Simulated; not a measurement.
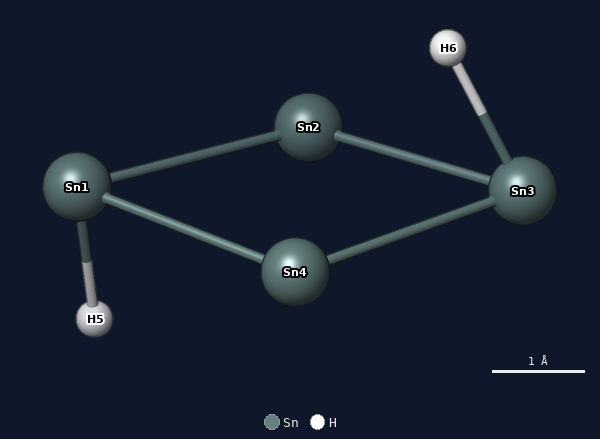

The starting structure (ball-and-stick view, seen at an oblique angle; atoms are numbered from 1 in the order of the input). Sticks mark near contacts.

**Geometry relaxation of Sn$_{4}$H$_{2}$**

The run: geometry relaxation of Sn$_{4}$H$_{2}$. Method and program: RKS PBE0-D4/def2-SVP.

The geometry: GFN2-xTB start. Figures and captions count atoms from 1; the log counts them from 0 in places.

## Input file
```yaml
crystal:
  periodic: [false, false, false]
  atoms:
    - {symbol: Sn, position_ang: [2.130430, 0.030880, -0.946010]}
    - {symbol: Sn, position_ang: [-0.193180, 1.446690, 0.031830]}
    - {symbol: Sn, position_ang: [-2.352050, -0.157120, 0.920770]}
    - {symbol: Sn, position_ang: [0.025070, -1.633340, 0.179870]}
    - {symbol: H, position_ang: [2.641730, 0.298280, 0.731520]}
    - {symbol: H, position_ang: [-2.252000, 0.014610, -0.917980]}
basis:
  gaussian: {orbitals: def2-SVP}
hamiltonian: {xc: pbe0, dispersion: d4}
scf: {lower_state_search: "off"}
output: {orbitals: {seedname: orbitals}}
relax: {f_tol: 0.02, max_steps: 100}
```

Run on 4 threads of Arm Neoverse V1, 23 GiB of memory available, shared host.

Command:
```bash
dft run in.yaml --threads 4 --pin off --events-out ev --progress --plain --max-ram 4787MiB
```

## Output
```
Functional definition: PBE0
  name "PBE0"
  cite "Adamo & Barone, J. Chem. Phys. 110, 6158 (1999) doi:10.1063/1.478522"
  cite "Perdew, Burke & Ernzerhof, Phys. Rev. Lett. 77, 3865 (1996) doi:10.1103/PhysRevLett.77.3865"
  parent pbe
  parameter a = 0.25
  parameter kappa = 0.804
  parameter beta = 0.06672455060314922
  exchange = (1 - a)*pbe_x(kappa = kappa, mu = beta*pi^2/3) + a*exact_x
  correlation = pbe_c(beta = beta)
these checks for a lower state are left out or cut short: stability, starts, cluster_reference, orbital_swaps, neighbouring_geometries, increment
1618 factors; integrals over basis functions are off by at most 3.3e-4 eV
mean field evaluation 1: about -23359.6843 eV, gradient 1.1e1 eV
mean field evaluation 2: about -23359.8287 eV, gradient 9.7e0 eV
mean field evaluation 4: about -23360.2376 eV, gradient 1.8e0 eV
mean field evaluation 8: about -23360.2559 eV, gradient 1.4e-1 eV
mean field evaluation 16: about -23360.2560 eV, gradient 1.5e-4 eV
mean field -23360.25597346 eV, -858.4735728744 hartree, gradient 8.9e-6 eV, S^2 0.000000; 0 other end points of the search recorded, 0 dependent functions left out
the calculation of the forces begins
reference -23360.25599947 eV, -858.4735738301 hartree; 45, 45 occupied and 69, 69 virtual orbitals, 1618 factors
relax step   1: F+E_penalty+E_count = -23360.53217747 eV  Δ(F+E_penalty+E_count) = +0.000e0 eV  max|allowed force component| = 4.347e-1 eV/Å  Δτ_max = 0.0000 Å  (16 SCF iters, accepted)
these checks for a lower state are left out or cut short: stability, starts, cluster_reference, orbital_swaps, neighbouring_geometries, increment
1618 factors; integrals over basis functions are off by at most 3.3e-4 eV
mean field -23360.37706125 eV, -858.4780227688 hartree, gradient 1.8e-6 eV, S^2 0.000000; 0 other end points of the search recorded, 0 dependent functions left out
the calculation of the forces begins
reference -23360.37708689 eV, -858.4780237111 hartree; 45, 45 occupied and 69, 69 virtual orbitals, 1618 factors
relax step   2: F+E_penalty+E_count = -23360.65243165 eV  Δ(F+E_penalty+E_count) = -1.203e-1 eV  max|allowed force component| = 4.714e-1 eV/Å  Δτ_max = 0.1941 Å  (25 SCF iters, accepted)
these checks for a lower state are left out or cut short: stability, starts, cluster_reference, orbital_swaps, neighbouring_geometries, increment
1618 factors; integrals over basis functions are off by at most 3.3e-4 eV
mean field evaluation 32: about -23360.4753 eV, gradient 1.3e-3 eV
mean field -23360.47526489 eV, -858.4816316859 hartree, gradient 2.5e-6 eV, S^2 0.000000; 0 other end points of the search recorded, 0 dependent functions left out
the calculation of the forces begins
reference -23360.47529032 eV, -858.4816326206 hartree; 45, 45 occupied and 69, 69 virtual orbitals, 1618 factors
relax step   3: F+E_penalty+E_count = -23360.75210075 eV  Δ(F+E_penalty+E_count) = -9.967e-2 eV  max|allowed force component| = 3.351e-1 eV/Å  Δτ_max = 0.1955 Å  (21 SCF iters, accepted)
these checks for a lower state are left out or cut short: stability, starts, cluster_reference, orbital_swaps, neighbouring_geometries, increment
1618 factors; integrals over basis functions are off by at most 3.7e-4 eV
mean field -23360.48058428 eV, -858.4818271698 hartree, gradient 3.0e-6 eV, S^2 0.000000; 0 other end points of the search recorded, 0 dependent functions left out
the calculation of the forces begins
reference -23360.48060957 eV, -858.4818280992 hartree; 45, 45 occupied and 69, 69 virtual orbitals, 1618 factors
relax step   4: F+E_penalty+E_count = -23360.75219249 eV  Δ(F+E_penalty+E_count) = -9.174e-5 eV  max|allowed force component| = 2.511e-1 eV/Å  Δτ_max = 0.1567 Å  (22 SCF iters, accepted)
these checks for a lower state are left out or cut short: stability, starts, cluster_reference, orbital_swaps, neighbouring_geometries, increment
1618 factors; integrals over basis functions are off by at most 3.4e-4 eV
mean field -23360.49701191 eV, -858.4824308740 hartree, gradient 2.7e-6 eV, S^2 0.000000; 0 other end points of the search recorded, 0 dependent functions left out
the calculation of the forces begins
reference -23360.49703725 eV, -858.4824318054 hartree; 45, 45 occupied and 69, 69 virtual orbitals, 1618 factors
relax step   5: F+E_penalty+E_count = -23360.77471200 eV  Δ(F+E_penalty+E_count) = -2.252e-2 eV  max|allowed force component| = 5.840e-2 eV/Å  Δτ_max = 0.1054 Å  (21 SCF iters, accepted)
these checks for a lower state are left out or cut short: stability, starts, cluster_reference, orbital_swaps, neighbouring_geometries, increment
1618 factors; integrals over basis functions are off by at most 3.4e-4 eV
mean field -23360.50005108 eV, -858.4825425615 hartree, gradient 2.8e-6 eV, S^2 0.000000; 0 other end points of the search recorded, 0 dependent functions left out
the calculation of the forces begins
reference -23360.50007641 eV, -858.4825434925 hartree; 45, 45 occupied and 69, 69 virtual orbitals, 1618 factors
relax step   6: F+E_penalty+E_count = -23360.77706365 eV  Δ(F+E_penalty+E_count) = -2.352e-3 eV  max|allowed force component| = 2.910e-2 eV/Å  Δτ_max = 0.0515 Å  (21 SCF iters, accepted)
these checks for a lower state are left out or cut short: stability, starts, cluster_reference, orbital_swaps, neighbouring_geometries, increment
1618 factors; integrals over basis functions are off by at most 3.5e-4 eV
mean field -23360.50225054 eV, -858.4826233902 hartree, gradient 2.2e-6 eV, S^2 0.000000; 0 other end points of the search recorded, 0 dependent functions left out
the calculation of the forces begins
reference -23360.50227586 eV, -858.4826243207 hartree; 45, 45 occupied and 69, 69 virtual orbitals, 1618 factors
relax step   7: F+E_penalty+E_count = -23360.77796226 eV  Δ(F+E_penalty+E_count) = -8.986e-4 eV  max|allowed force component| = 5.235e-2 eV/Å  Δτ_max = 0.0438 Å  (22 SCF iters, accepted)
these checks for a lower state are left out or cut short: stability, starts, cluster_reference, orbital_swaps, neighbouring_geometries, increment
1618 factors; integrals over basis functions are off by at most 3.4e-4 eV
mean field evaluation 64: about -23360.4876 eV, gradient 1.6e0 eV
mean field -23360.50367034 eV, -858.4826755668 hartree, gradient 2.7e-6 eV, S^2 0.000000; 0 other end points of the search recorded, 0 dependent functions left out
the calculation of the forces begins
reference -23360.50369567 eV, -858.4826764978 hartree; 45, 45 occupied and 69, 69 virtual orbitals, 1618 factors
relax step   8: F+E_penalty+E_count = -23360.77968143 eV  Δ(F+E_penalty+E_count) = -1.719e-3 eV  max|allowed force component| = 3.342e-2 eV/Å  Δτ_max = 0.0680 Å  (21 SCF iters, accepted)
these checks for a lower state are left out or cut short: stability, starts, cluster_reference, orbital_swaps, neighbouring_geometries, increment
1618 factors; integrals over basis functions are off by at most 3.3e-4 eV
mean field -23360.50416120 eV, -858.4826936056 hartree, gradient 2.9e-6 eV, S^2 0.000000; 0 other end points of the search recorded, 0 dependent functions left out
the calculation of the forces begins
reference -23360.50418654 eV, -858.4826945370 hartree; 45, 45 occupied and 69, 69 virtual orbitals, 1618 factors
relax step   9: F+E_penalty+E_count = -23360.78012051 eV  Δ(F+E_penalty+E_count) = -4.391e-4 eV  max|allowed force component| = 4.330e-2 eV/Å  Δτ_max = 0.0625 Å  (21 SCF iters, accepted)
these checks for a lower state are left out or cut short: stability, starts, cluster_reference, orbital_swaps, neighbouring_geometries, increment
1618 factors; integrals over basis functions are off by at most 3.2e-4 eV
mean field -23360.50395159 eV, -858.4826859025 hartree, gradient 2.5e-6 eV, S^2 0.000000; 0 other end points of the search recorded, 0 dependent functions left out
the calculation of the forces begins
reference -23360.50397692 eV, -858.4826868335 hartree; 45, 45 occupied and 69, 69 virtual orbitals, 1618 factors
relax step  10: F+E_penalty+E_count = -23360.78068659 eV  Δ(F+E_penalty+E_count) = -5.661e-4 eV  max|allowed force component| = 2.258e-2 eV/Å  Δτ_max = 0.0207 Å  (23 SCF iters, accepted)
these checks for a lower state are left out or cut short: stability, starts, cluster_reference, orbital_swaps, neighbouring_geometries, increment
1618 factors; integrals over basis functions are off by at most 3.2e-4 eV
mean field -23360.50418344 eV, -858.4826944229 hartree, gradient 1.8e-6 eV, S^2 0.000000; 0 other end points of the search recorded, 0 dependent functions left out
the calculation of the forces begins
reference -23360.50420877 eV, -858.4826953539 hartree; 45, 45 occupied and 69, 69 virtual orbitals, 1618 factors
relax step  11: F+E_penalty+E_count = -23360.78077748 eV  Δ(F+E_penalty+E_count) = -9.089e-5 eV  max|allowed force component| = 5.732e-3 eV/Å  Δτ_max = 0.0033 Å  (16 SCF iters, accepted)
```

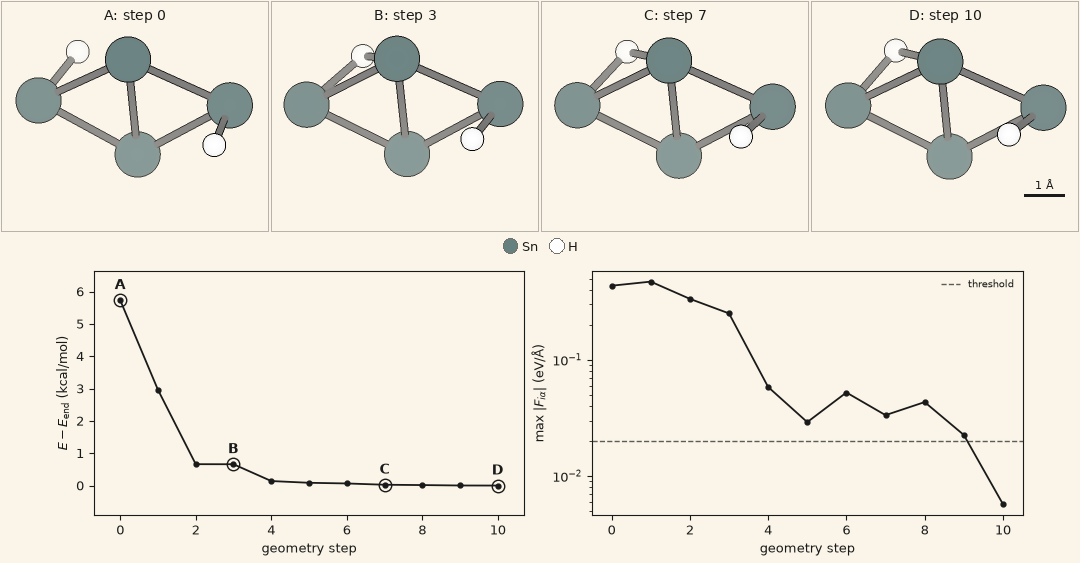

Frames of the relaxation (ball-and-stick view, seen at a tilt) above the curves, on which the letters mark them (the first geometry is step 0 here and step 1 in the log).

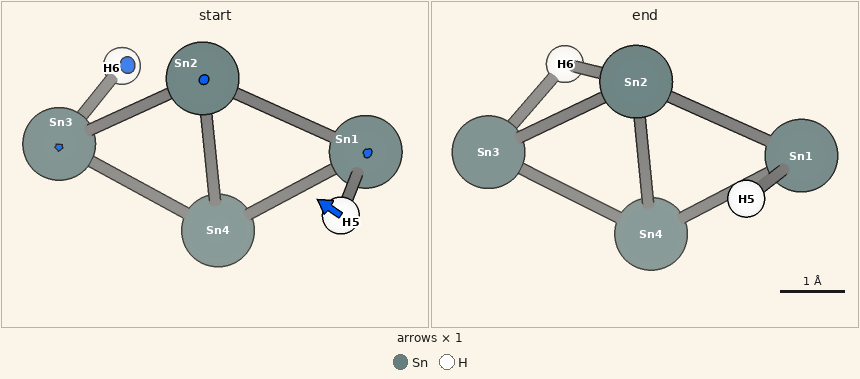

Before (left) and after (right) the relaxation, at one scale (ball-and-stick view, seen at a tilt). The blue arrows give the displacements, at true length. The energy falls by 5.73 kcal/mol in 10 geometry steps. The largest force component goes from 0.43 to 0.0057 eV/Å. The largest move after the best rigid fit is that of H5, 0.47 Å. By element the largest moves are H 0.47 Å, Sn 0.17 Å. Among the contacts that change: Sn2–H6 2.682 → 2.152 Å, Sn2–Sn4 3.091 → 3.015 Å, Sn3–H6 1.849 → 1.916 Å, Sn1–H5 1.774 → 1.828 Å. Among the angles that change: Sn2–Sn1–H5 80.7° → 62.9°, Sn2–Sn3–H6 66.1° → 48.9°, Sn4–Sn1–H5 85.9° → 77.3°. (Atoms are counted from 1 in the order of the input.)

```
Total energy: -23360.78080282 eV, -858.4928599975 hartree
Atom 0 at     2.181697    -0.100311    -1.026613 Å, force     0.003561     0.003175    -0.004019 eV/Å
Atom 1 at    -0.182037     1.302707    -0.053471 Å, force     0.001375    -0.005046    -0.001975 eV/Å
Atom 2 at    -2.328372    -0.259403     0.993491 Å, force    -0.001947     0.000282     0.003023 eV/Å
Atom 3 at     0.067409    -1.694285     0.165412 Å, force    -0.005732    -0.003146     0.000006 eV/Å
Atom 4 at     2.198721     0.448543     0.716892 Å, force     0.000852     0.003578     0.003309 eV/Å
Atom 5 at    -1.937419     0.302749    -0.795710 Å, force     0.001891     0.001156    -0.000344 eV/Å
Dipole moment:    -0.100924    -0.100402     0.066929 e Å
Checks for a lower state left out: stability, starts, cluster_reference, orbital_swaps, neighbouring_geometries, increment
```

## Trajectory as extended XYZ (Å, eV, eV/Å), 11 frames, from step=1 to step=11
```
6
Properties=species:S:1:pos:R:3:forces:R:3 step=1 energy=-23360.53218
Sn    2.1304    0.0309   -0.9460    0.1292  -0.0960  -0.4347
Sn   -0.1932    1.4467    0.0318    0.0303  -0.1407  -0.0754
Sn   -2.3521   -0.1571    0.9208   -0.4191  -0.0956   0.2605
Sn    0.0251   -1.6333    0.1799    0.0408   0.1817  -0.0482
H     2.6417    0.2983    0.7315   -0.1049   0.0629   0.2702
H    -2.2520    0.0146   -0.9180    0.3237   0.0878   0.0276
6
Properties=species:S:1:pos:R:3:forces:R:3 step=2 energy=-23360.65243
Sn    2.1820    0.0075   -1.0309   -0.1071  -0.0251   0.1508
Sn   -0.1957    1.3804    0.0068   -0.3079   0.0761  -0.0161
Sn   -2.4590   -0.1863    0.9771    0.4714   0.0088  -0.1202
Sn    0.0243   -1.5767    0.1677   -0.1619  -0.1690   0.0297
H     2.5197    0.3164    0.7417   -0.2202   0.0027  -0.1356
H    -2.0714    0.0587   -0.8623    0.3257   0.1064   0.0914
6
Properties=species:S:1:pos:R:3:forces:R:3 step=3 energy=-23360.75210
Sn    2.1540   -0.0114   -1.0395   -0.1380  -0.0452  -0.0514
Sn   -0.2230    1.3727   -0.0153   -0.2080  -0.0588  -0.0075
Sn   -2.4305   -0.2015    0.9932    0.3351   0.0027  -0.0393
Sn    0.0113   -1.6042    0.1613   -0.1067  -0.0193   0.0196
H     2.3761    0.3358    0.7170   -0.0406   0.0333   0.1092
H    -1.8879    0.1086   -0.8167    0.1582   0.0873  -0.0306
6
Properties=species:S:1:pos:R:3:forces:R:3 step=4 energy=-23360.75219
Sn    2.0879   -0.0254   -1.0421    0.1318   0.0311   0.1531
Sn   -0.2805    1.3562   -0.0594    0.2344   0.1511   0.0676
Sn   -2.3521   -0.2125    1.0250   -0.2043  -0.0343   0.0339
Sn   -0.0079   -1.6545    0.1513    0.0819   0.0459   0.0059
H     2.2995    0.3592    0.7396    0.0074  -0.0644  -0.2012
H    -1.7469    0.1770   -0.8145   -0.2511  -0.1293  -0.0593
6
Properties=species:S:1:pos:R:3:forces:R:3 step=5 energy=-23360.77471
Sn    2.1199   -0.0162   -1.0354    0.0135  -0.0215  -0.0333
Sn   -0.2468    1.3708   -0.0315   -0.0248  -0.0464  -0.0368
Sn   -2.3718   -0.2033    1.0087   -0.0370  -0.0198  -0.0002
Sn    0.0083   -1.6317    0.1603    0.0102   0.0448  -0.0110
H     2.3344    0.3413    0.7286   -0.0203   0.0057   0.0236
H    -1.8440    0.1391   -0.8308    0.0584   0.0372   0.0576
6
Properties=species:S:1:pos:R:3:forces:R:3 step=6 energy=-23360.77706
Sn    2.1285   -0.0326   -1.0453   -0.0013  -0.0154   0.0252
Sn   -0.2332    1.3546   -0.0326   -0.0127  -0.0029  -0.0280
Sn   -2.3667   -0.2176    1.0043    0.0029  -0.0060  -0.0061
Sn    0.0268   -1.6397    0.1708    0.0129   0.0066  -0.0205
H     2.2857    0.3578    0.7243    0.0084   0.0030   0.0003
H    -1.8412    0.1776   -0.8215   -0.0101   0.0147   0.0291
6
Properties=species:S:1:pos:R:3:forces:R:3 step=7 energy=-23360.77796
Sn    2.1424   -0.0453   -1.0388    0.0144  -0.0220   0.0102
Sn   -0.2329    1.3423   -0.0566    0.0090   0.0394   0.0348
Sn   -2.3561   -0.2313    1.0054   -0.0003  -0.0036   0.0242
Sn    0.0392   -1.6486    0.1674    0.0156  -0.0148  -0.0003
H     2.2686    0.3691    0.7300   -0.0008   0.0067  -0.0165
H    -1.8612    0.2139   -0.8074   -0.0379  -0.0056  -0.0524
6
Properties=species:S:1:pos:R:3:forces:R:3 step=8 energy=-23360.77968
Sn    2.1610   -0.0778   -1.0300    0.0026   0.0151   0.0207
Sn   -0.2170    1.3230   -0.0542    0.0088   0.0087   0.0050
Sn   -2.3473   -0.2517    1.0010    0.0030   0.0087  -0.0291
Sn    0.0507   -1.6701    0.1674    0.0049  -0.0230   0.0123
H     2.2598    0.4125    0.7251   -0.0169  -0.0078  -0.0334
H    -1.9070    0.2641   -0.8094   -0.0024  -0.0017   0.0245
6
Properties=species:S:1:pos:R:3:forces:R:3 step=9 energy=-23360.78012
Sn    2.1805   -0.1063   -1.0263   -0.0064   0.0329   0.0293
Sn   -0.1957    1.3026   -0.0554    0.0192   0.0051  -0.0036
Sn   -2.3347   -0.2711    0.9930    0.0104   0.0189  -0.0433
Sn    0.0706   -1.6907    0.1723   -0.0129  -0.0255   0.0081
H     2.2176    0.4481    0.7165   -0.0027  -0.0107  -0.0313
H    -1.9382    0.3174   -0.8001   -0.0076  -0.0206   0.0408
6
Properties=species:S:1:pos:R:3:forces:R:3 step=10 energy=-23360.78069
Sn    2.1819   -0.1007   -1.0255    0.0094   0.0027  -0.0137
Sn   -0.1823    1.3050   -0.0557    0.0006  -0.0226   0.0001
Sn   -2.3251   -0.2600    0.9937   -0.0130   0.0028   0.0082
Sn    0.0690   -1.6948    0.1653   -0.0050   0.0075  -0.0016
H     2.1970    0.4467    0.7179   -0.0004   0.0069   0.0077
H    -1.9405    0.3037   -0.7957    0.0084   0.0027  -0.0008
6
Properties=species:S:1:pos:R:3:forces:R:3 step=11 energy=-23360.78078
Sn    2.1817   -0.1003   -1.0266    0.0036   0.0032  -0.0040
Sn   -0.1820    1.3027   -0.0535    0.0014  -0.0050  -0.0020
Sn   -2.3284   -0.2594    0.9935   -0.0019   0.0003   0.0030
Sn    0.0674   -1.6943    0.1654   -0.0057  -0.0031   0.0000
H     2.1987    0.4485    0.7169    0.0009   0.0036   0.0033
H    -1.9374    0.3027   -0.7957    0.0019   0.0012  -0.0003
```

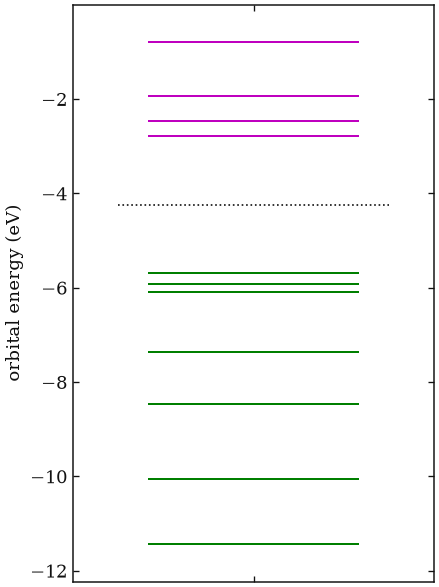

Orbital energies near the frontier; the dotted line parts filled from empty levels, and levels within 0.02 eV of each other stand side by side. Highest filled −5.69 eV, lowest empty −2.79 eV, 2.90 eV apart.

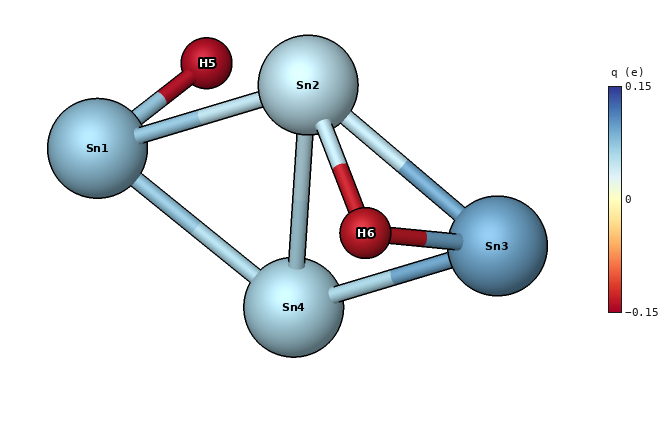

Mulliken charges, as the colour of each atom (ball-and-stick view, seen at a tilt; atoms are numbered from 1 in the order of the input; Mulliken charges depend strongly on the basis). By element: Sn +0.05 to +0.09 and H −0.14 to −0.13 e.

## Key numbers

```tsv
quantity	value
outcome	converged
total energy	−23360.7808 eV
mean-field energy	−23360.5042 eV
dispersion energy	−0.2766 eV
HOMO	−5.69 eV
LUMO	−2.79 eV
largest force (length of the vector) at the end	0.007 eV/Å
dipole moment	0.76 D
wall time	30 s (CPU time 1.8 min)
peak memory	0.32 GiB
```
